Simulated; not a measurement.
# MgSiN2 (Pna2_1): band gap by G0W0 on LDA, part 2 of 2

Wanted: the gap of MgSiN2 (Pna2_1) with a many-body correction, and the time that it takes.

LDA, then G0W0 on it, plane waves, PAW. Known limits of the many-body steps: finite bands, screening cutoff and k mesh; no spin-orbit coupling in G0W0.

So far. Step 2 (Bands along the symmetry lines): Over mesh and path the gap is 4.129 eV, from k = (0.000, 0.500, 0.500) to k = Γ. The least direct gap found is 4.568 eV, at k = Γ.

In doubt: masses and optical values from hybrid runs of this build are listed as unsure (in some of the runs), which bears on the screening that GW takes from such a start.

**3. G0W0 on the 4×2×4 mesh**

G0W0 replaces the xc potential by a self-energy built once from the orbitals of the start. Levels are corrected in the window of bands that the input names, at points of the mesh.

This step: G0W0 on LDA, plane waves, PAW; PAW set soft_1.

input.yaml

```yaml
crystal:
  lattice:
    - [5.27078, 0.0, 0.0]
    - [0.0, 6.46916, 0.0]
    - [0.0, 0.0, 4.98401]
  atoms:
    - { symbol: Mg, position: [0.08448, 0.62255, 0.9866] }
    - { symbol: Mg, position: [0.91552, 0.37745, 0.4866] }
    - { symbol: Mg, position: [0.41552, 0.12255, 0.4866] }
    - { symbol: Mg, position: [0.58448, 0.87745, 0.9866] }
    - { symbol: Si, position: [0.0693, 0.1249, 0.0] }
    - { symbol: Si, position: [0.9307, 0.8751, 0.5] }
    - { symbol: Si, position: [0.4307, 0.6249, 0.5] }
    - { symbol: Si, position: [0.5693, 0.3751, 0.0] }
    - { symbol: "N", position: [0.04855, 0.09562, 0.3472] }
    - { symbol: "N", position: [0.95145, 0.90438, 0.8472] }
    - { symbol: "N", position: [0.45145, 0.59562, 0.8472] }
    - { symbol: "N", position: [0.54855, 0.40438, 0.3472] }
    - { symbol: "N", position: [0.10859, 0.65527, 0.4102] }
    - { symbol: "N", position: [0.89141, 0.34473, 0.9102] }
    - { symbol: "N", position: [0.39141, 0.15527, 0.9102] }
    - { symbol: "N", position: [0.60859, 0.84473, 0.4102] }
kpoints:
  mp_grid: { grid: [4, 2, 4] }
hamiltonian:
  xc: lda
  pseudopotentials: { kind: paw, paw: { folder: soft_1 }, xc_functional: pbe }
scf:
  occupations: { method: fixed }
gw:
  n_empty_bands: 931
  ecut_chi: 180.0
  qp_bands: [v4, c4]
  qp_kpoints: band_edges
  screening: { model: contour_deformation }
```

Launch:

```
$ dft run input.yaml --threads 3 --pin off --max-ram 92160MiB --backend cuda --events-out ev --progress --plain --runs-dir out --devices 1 --max-vram 13GiB
```

Numbers of over 12 decimals in the logs are rounded to 6 here.

Log:

```text
GPUs: using 1 of 1 available (devices: 1).
[...]
GPU FFT provider: cuFFT
GPU libraries: cuBLAS 13.8.2, cuFFT 12.4.0, cuSOLVER 12.3.4
Crystal: 16 atoms, lattice volume = 169.942 Å³
Basis set: ecut = 420 eV, 3341 PW (Γ)
Bands: 64, of which v1, the nominal top of the filled ones, is band 48 counted from 1 (47 counted from 0)
Symmetry: 4 space group operations
[...]
k-points: 18 of 32 (time reversal used)
[...]
GPU buffer pool allocated for 58320 grid points (all kernels)
[...]
SCF iter   1: F=—  HF=-13061.453530 eV  |F-HF|=—  |Δ(HF+E_count)|=         —  Δρ=1.16e-1  dr2=2.56e1  ethr=3.10e-3  ⟨swp⟩=5.0  Hψ=4239  notcnv=0  defer=239
[...]
SCF iter   9: F=-13053.386441 eV  HF=-13053.386441 eV  |F-HF|=1.37e-9  |Δ(HF+E_count)|=   6.61e-9  Δρ=2.52e-6  dr2=1.09e-8  ethr=1.04e-10  ⟨swp⟩=14.4  Hψ=5289  notcnv=0
SCF 1 converged in 9 iterations: F = -13053.386441 eV  dr2 = 1.09e-8
[...]
NSCF: frozen V_eff on 18 k-points
the band table was solved once the SCF had ended and its energy, with any forces and stress, was formed, with the checks that follow a solve (4616 applications of the Hamiltonian). They found nothing against the state; the energy, forces and stress were not computed again (output.eigenvalues in the input reference)
[...]
G₀W₀ screening: q 1/18
[... further progress lines ...]
SCF converged after 9 iterations
Free energy (F): -13053.386441 eV
[...]
Internal energy: -13053.386441 eV  (E = F + TS)
E sigma→0 (E₀):  -13053.386441 eV
Fermi energy:    7.632073 eV
[...]
--- Band table (eV; the first three rows and the last of 18) ---
  k-point 0: bands = [... 44 lower, 6.9966, 7.0464, 7.1405, 7.1929, 11.7602, 12.9347, 13.0918, 13.4924, ... 12 higher]
  k-point 1: bands = [... 44 lower, 6.8006, 6.8788, 6.9572, 7.3726, 12.4943, 12.5185, 13.0579, 13.9928, ... 12 higher]
  k-point 2: bands = [... 44 lower, 6.9519, 6.9519, 7.1929, 7.1929, 12.8536, 12.8536, 13.4776, 13.4776, ... 12 higher]
  k-point 17: bands = [... 44 lower, 7.1985, 7.1985, 7.2453, 7.2453, 12.9404, 12.9404, 13.7559, 13.7559, ... 12 higher]
--- G₀W₀: contour deformation, 6 samples at zero and on the imaginary axis and 1 off it, 32 q-points, 931 empty bands' worth ---
  eigenvalues of the whole cell's RPA ε∞ on this k-mesh (on a slab, of 1 + 4πα/V) = 4.1936, 4.2029, 4.2511; static W/v taken at q = 0 is 0.237338
  bands read: the sum over 979 bands ends inside a degenerate multiplet in 12 slots, whose members it reads at an even weight; the widest, k=14: bands 977 to 980 (counted from 1) at 3/4 each
  gw.qp_kpoints: band_edges: 18 of 18 stored k-points solved, in 1 pass; an edge of the gap read off the rows below is read off those points alone
    ik  band        ε_KS         Σx   Σc(E_QP)       V_xc       Z   E_QP_lin       E_QP  E_QP is
     0    45      6.9966   -21.6281     2.9121   -17.8346  0.7795     6.1079     6.1153  root
     0    46      7.0464   -21.4726     3.0648   -17.4890  0.7757     6.1189     6.1277  root
     0    47      7.1405   -21.7227     2.9252   -17.9232  0.7796     6.2588     6.2661  root
     0    48      7.1929   -21.1496     2.9895   -17.2507  0.7766     6.2749     6.2835  root
     0    49     11.7602    -9.4990    -4.0909   -14.3718  0.8151    12.5464    12.5421  root
     0    50     12.9347    -6.6300    -4.2660   -11.7584  0.8216    13.8029    13.7971  root
     0    51     13.0918    -6.0008    -4.3905   -11.2668  0.8248    13.9735    13.9673  root
     0    52     13.4924    -5.8372    -4.4377   -11.1530  0.8243    14.3770    14.3706  root
     1    45      6.8006   -21.2508     3.0658   -17.2535  0.7761     5.8601     5.8692  root
     1    46      6.8788   -21.2511     3.0644   -17.2575  0.7751     5.9403     5.9495  root
     1    47      6.9572   -21.5079     2.9519   -17.6613  0.7789     6.0547     6.0626  root
     1    48      7.3726   -21.1110     2.9468   -17.2717  0.7766     6.4721     6.4802  root
     1    49     12.4943    -6.4408    -4.2444   -11.5274  0.8270    13.3419    13.3366  root
     1    50     12.5185    -9.4323    -4.1775   -14.4471  0.8117    13.3610    13.3558  root
     1    51     13.0579    -6.5331    -4.3072   -11.7214  0.8222    13.9453    13.9391  root
     1    52     13.9928    -6.5209    -4.5277   -11.9691  0.8161    14.9209    14.9133  root
     2    45      6.9519   -21.4118     2.9981   -17.5035  0.7771     6.0332     6.0416  root
     2    46      6.9519   -21.4118     2.9981   -17.5035  0.7771     6.0332     6.0416  root
     2    47      7.1929   -20.7615     2.9190   -16.9416  0.7770     6.2836     6.2920  root
     2    48      7.1929   -20.7615     2.9190   -16.9416  0.7770     6.2836     6.2920  root
     2    49     12.8536    -6.8657    -4.2487   -11.9804  0.8220    13.7255    13.7196  root
     2    50     12.8536    -6.8657    -4.2487   -11.9804  0.8220    13.7255    13.7196  root
     2    51     13.4776    -8.2222    -4.4832   -13.6356  0.8146    14.4151    14.4078  root
     2    52     13.4776    -8.2222    -4.4832   -13.6356  0.8146    14.4151    14.4078  root
     3    45      6.8216   -20.9721     3.0718   -16.9612  0.7750     5.8729     5.8825  root
     3    46      6.8216   -20.9721     3.0718   -16.9612  0.7750     5.8729     5.8825  root
     3    47      6.8671   -21.3619     3.0017   -17.4504  0.7773     5.9489     5.9574  root
     3    48      6.8671   -21.3619     3.0017   -17.4504  0.7773     5.9489     5.9574  root
     3    49     12.6577    -5.4732    -4.2846   -10.5728  0.8300    13.4778    13.4727  root
     3    50     12.6577    -5.4732    -4.2846   -10.5728  0.8300    13.4778    13.4727  root
     3    51     13.3864    -9.4206    -4.3428   -14.6775  0.8058    14.3075    14.3005  root
     3    52     13.3864    -9.4206    -4.3428   -14.6775  0.8058    14.3075    14.3005  root
     4    45      6.7479   -21.2060     3.0218   -17.2643  0.7766     5.8191     5.8279  root
     4    46      6.7479   -21.2060     3.0218   -17.2643  0.7766     5.8191     5.8279  root
     4    47      7.2580   -21.1173     2.9648   -17.2538  0.7765     6.3510     6.3593  root
     4    48      7.2580   -21.1173     2.9648   -17.2538  0.7765     6.3510     6.3593  root
     4    49     13.1525    -6.2477    -4.3349   -11.4451  0.8227    14.0210    14.0149  root
     4    50     13.1525    -6.2477    -4.3349   -11.4451  0.8227    14.0210    14.0149  root
     4    51     13.4828    -8.5397    -4.4275   -13.8837  0.8104    14.4065    14.3994  root
     4    52     13.4828    -8.5397    -4.4275   -13.8837  0.8104    14.4065    14.3994  root
[...]
16    49     13.0578    -6.6654    -4.3528   -11.8865  0.8226    13.9322    13.9261  root
    16    50     13.3618    -7.0411    -4.4661   -12.4475  0.8193    14.3095    14.3022  root
    16    51     13.3821    -6.7298    -4.3736   -11.9702  0.8213    14.2550    14.2488  root
    16    52     14.1275    -6.7569    -4.6035   -12.3149  0.8154    15.0903    15.0820  root
    17    45      7.1985   -21.3188     2.9869   -17.4277  0.7773     6.2860     6.2943  root
    17    46      7.1985   -21.3188     2.9869   -17.4277  0.7773     6.2860     6.2943  root
    17    47      7.2453   -20.9891     2.9433   -17.1479  0.7768     6.3392     6.3474  root
    17    48      7.2453   -20.9891     2.9433   -17.1479  0.7768     6.3392     6.3474  root
    17    49     12.9404    -6.6976    -4.3243   -11.9019  0.8237    13.8265    13.8204  root
    17    50     12.9404    -6.6976    -4.3243   -11.9019  0.8237    13.8265    13.8204  root
    17    51     13.7559    -7.0447    -4.4187   -12.3605  0.8159    14.6600    14.6530  root
    17    52     13.7559    -7.0447    -4.4187   -12.3605  0.8159    14.6600    14.6530  root
```

It took 78 s on 1 × NVIDIA H100 80GB HBM3 (shared by 6 runs) with 3 threads of AMD EPYC 7R13 (Zen 3), shared host; peak memory 4.2 GiB; 2 min of CPU time.

This step gave:

| Property | Result |
| --- | --- |
| bands summed | 979 |
| RPA ε∞ on this mesh (eigenvalues) | 4.194, 4.203, 4.251 |
| plane waves in the screening matrix | 931 |
| q-points in the mesh | 32 |
| G0W0 gap over the corrected points | 5.775 eV |
| k of the valence top | 0, -0.5, -0.5 |
| k of the conduction bottom | 0, 0, 0 |
| starting gap on the mesh | 4.128 eV |
| Z at the valence top | 0.7770 |
| Z at the conduction bottom | 0.8151 |
| least direct G0W0 gap over the corrected points | 6.259 eV |

Over all 18 irreducible mesh points the G0W0 gap is 5.775 eV, from k = (0.000, -0.500, -0.500) to k = Γ. The LDA gap of this run on the mesh is 4.128 eV. The two states that bound the G0W0 gap lie that far apart at the start, so the correction of the gap is 5.775 − 4.128 = +1.647 eV. The start of this run differs from the step before in mesh (4×4×6 and 4×2×4).

Labels follow the order of the start: v1 is the top filled band, c1 the lowest empty one; levels that stay degenerate share a row, the window can cut a multiplet, doubted levels are not marked in this list, bands outside the window were not corrected, and the list may be a part of the corrected levels. The levels before and after the correction (eV, zero at the valence-band top of each column):

```csv
,conduction bottom,valence top
Kohn-Sham,4.13,0.00
G0W0,5.77,0.00
```

```csv
,level,occupation,energy (eV)
Kohn-Sham,Γ v3,2,-0.586
Kohn-Sham,Γ v2,2,-0.492
Kohn-Sham,Γ v1,2,-0.439
Kohn-Sham,Γ c1,0,4.128
Kohn-Sham,Γ c2,0,5.303
Kohn-Sham,Γ c3,0,5.460
Kohn-Sham,(0 -0.5 -0.5) v3,2,-0.774
Kohn-Sham,(0 -0.5 -0.5) v2-v1,2,0.000
Kohn-Sham,(0 -0.5 -0.5) c1-c2,0,5.850
Kohn-Sham,(0 -0.5 -0.5) c3,0,6.391
G0W0,Γ v3,2,-0.640
G0W0,Γ v2,2,-0.501
G0W0,Γ v1,2,-0.484
G0W0,Γ c1,0,5.775
G0W0,Γ c2,0,7.030
G0W0,Γ c3,0,7.200
G0W0,(0 -0.5 -0.5) v3,2,-0.828
G0W0,(0 -0.5 -0.5) v2-v1,2,0.000
G0W0,(0 -0.5 -0.5) c1-c2,0,7.601
G0W0,(0 -0.5 -0.5) c3,0,8.230
```

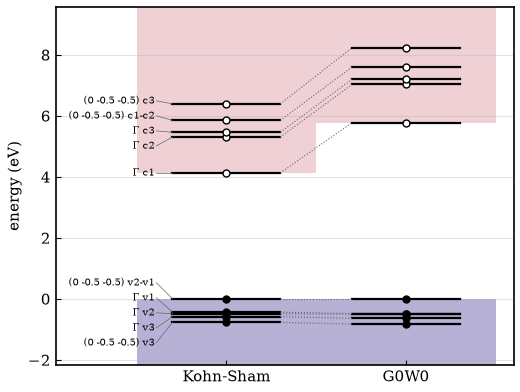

Levels before and after the correction. Shaded: valence and conduction bands. Filled marks are occupied levels, open marks empty ones.

The parts of the quasiparticle energy for the two states that bound the G0W0 gap, in eV on the run's own scale (QP = start + Σx + Σc − Vxc, with Σc at the quasiparticle energy):

```csv
edge,k,band,start,Σx,Σc,Vxc,Z,QP
valence top,"(0.000, -0.500, -0.500)",47,7.632,−21.419,2.906,−17.648,0.777,6.767
conduction bottom,Γ,49,11.760,−9.499,−4.091,−14.372,0.815,12.542
```

**4. Side by side**

Each gap is the least one over the points named; times are wall times on shared hosts, not benchmarks. A G0W0 time includes the run's own self-consistent start. Rows marked * are further runs, not shown as steps, whose inputs differ from the G0W0 step on the same start in the columns given; solver thresholds can differ too. Symmetry makes (0.000, 0.500, 0.500) and (0.000, -0.500, -0.500) one point.

```csv
level,mesh,"files, cutoff","bands summed, screening",points,gap (eV),valence top,conduction bottom,least direct gap (eV),time
LDA,4×4×6,"soft_1 PAW, 420 eV",-,mesh and path,4.129,"(0.000, 0.500, 0.500)",Γ,4.568,18 s
G0W0@LDA*,4×2×4,"soft_1 PAW, 420 eV","201, 54 eV",all 18 irreducible mesh points,5.385,"(0.000, -0.500, -0.500)",Γ,5.844,21 s
G0W0@LDA*,4×2×4,"soft_1 PAW, 420 eV","481, 108 eV",all 18 irreducible mesh points,5.665,"(0.000, -0.500, -0.500)",Γ,6.150,30 s
G0W0@LDA,4×2×4,"soft_1 PAW, 420 eV","979, 180 eV",all 18 irreducible mesh points,5.775,"(0.000, -0.500, -0.500)",Γ,6.259,78 s
G0W0@LDA*,2×2×2,"soft_1 PAW, 420 eV","481, 108 eV",all 8 irreducible mesh points,5.672,"(0.000, -0.500, -0.500)",Γ,6.164,20 s
G0W0@LDA*,4×2×4,"soft_1 PAW, 420 eV","979, 180 eV, plasmon pole",all 18 irreducible mesh points,5.736,"(0.000, -0.500, -0.500)",Γ,6.227,3.2 min
```

**5. Results**

```yaml
lda_gap_over_mesh_and_path: 4.129 eV, from k = (0.000, 0.500, 0.500) to k = Γ
g0w0_lda_gap_over_all_18_irreducible_mesh_points: 5.775 eV, from k = (0.000, -0.500, -0.500) to k = Γ
estimated_limit_in_bands_and_cutoff_on_this_mesh: 5.881 eV
gw_settings: 4×2×4 mesh, 931 empty bands, screening to 180 eV, PAW set soft_1 files
known_limits: finite bands, screening cutoff and k mesh; no spin-orbit coupling in G0W0
```

What this shows: Over all 18 irreducible mesh points the G0W0 gap is 5.775 eV, from k = (0.000, -0.500, -0.500) to k = Γ. The LDA gap of this run on the mesh is 4.128 eV. The two states that bound the G0W0 gap lie that far apart at the start, so the correction of the gap is 5.775 − 4.128 = +1.647 eV. The valence state moves by 6.767 − 7.632 = −0.865 eV and the conduction state by 12.542 − 11.760 = +0.782 eV, on the run's own scale; with 201 bands the edge states move by −0.136 and +1.120 eV, so the split between the edges depends on the bands and cutoff. Both edges that LDA shows over mesh and path lie at k points where levels were corrected. Levels at other points were not corrected, so a lower G0W0 gap elsewhere in the zone is not ruled out. From 201 bands and 54 eV to 979 bands and 180 eV the gap moves by 5.775 − 5.385 = +0.390 eV (rung by rung 5.385, 5.665, 5.775 eV); bands and screening cutoff rise together, so their parts are not told apart. A line in one over the bands through the two highest rungs gives 5.775 + (5.775 − 5.665) × 481 / (979 − 481) = 5.881 eV, and through the pair below 5.665 + (5.665 − 5.385) × 201 / (481 − 201) = 5.866 eV. The two agree within 0.03 eV and the same two states bound the gap in each rung, so 5.881 eV is taken as an estimate of the limit on this mesh. With the 2×2×2 mesh in place of the 4×2×4 mesh and all else as in the G0W0@LDA row with 481 bands, the gap differs by 5.672 − 5.665 = +0.007 eV, and that of the start by 4.127 − 4.128 = −0.001 eV. With the plasmon pole model in place of the contour deformation model and all else as in the G0W0@LDA row with 979 bands, the gap differs by 5.736 − 5.775 = −0.039 eV. G0W0 on other starts in this series, not shown as steps and not all at these settings: 6.429 eV on HSE06 (4×2×4, soft_1 PAW, 979 bands, 180 eV) and 6.638 eV on PBE0 (4×2×4, soft_1 PAW, 979 bands, 180 eV). The G0W0 runs are scalar-relativistic. G0W0@LDA runs of this series with other atomic data on the same mesh, not shown as steps, give 5.836 eV (hard PAW, 870 eV, 1429 bands, screening to 234 eV); where bands and cutoffs differ too, the part of the files is not isolated.

[Paths, hosts, dates, memory and timing lines, banners, echoed tables and standing remarks are left out of the program output.]

[Logs are printed without paths, hosts, clocks, repeated set-up lines and the standing remarks that a program may print on its own settings, such as how far it seeks lower states.]

[Runs of the session that timed out or met a known fault of the program may be left out.]

[Cells called generated may have been cut or substituted from an entry of the Crystallography Open Database or the Materials Project.]

[Hosts, paths, dates, database ids (printed as entryN), source tags and the programs' standing remarks are cut or masked in the printed files.]

[Where an RPA ε∞ is given, it is that of the G0W0 mesh and is not shown converged in it. Names of k-points follow the symmetry that the program found, which can be lower than the space group named. Band edges on a path are those of the sampled points; other points can move an edge, and change direct to indirect where valleys lie close.]

[Hybrid gaps are those of their k-mesh and are not shown converged in it.]
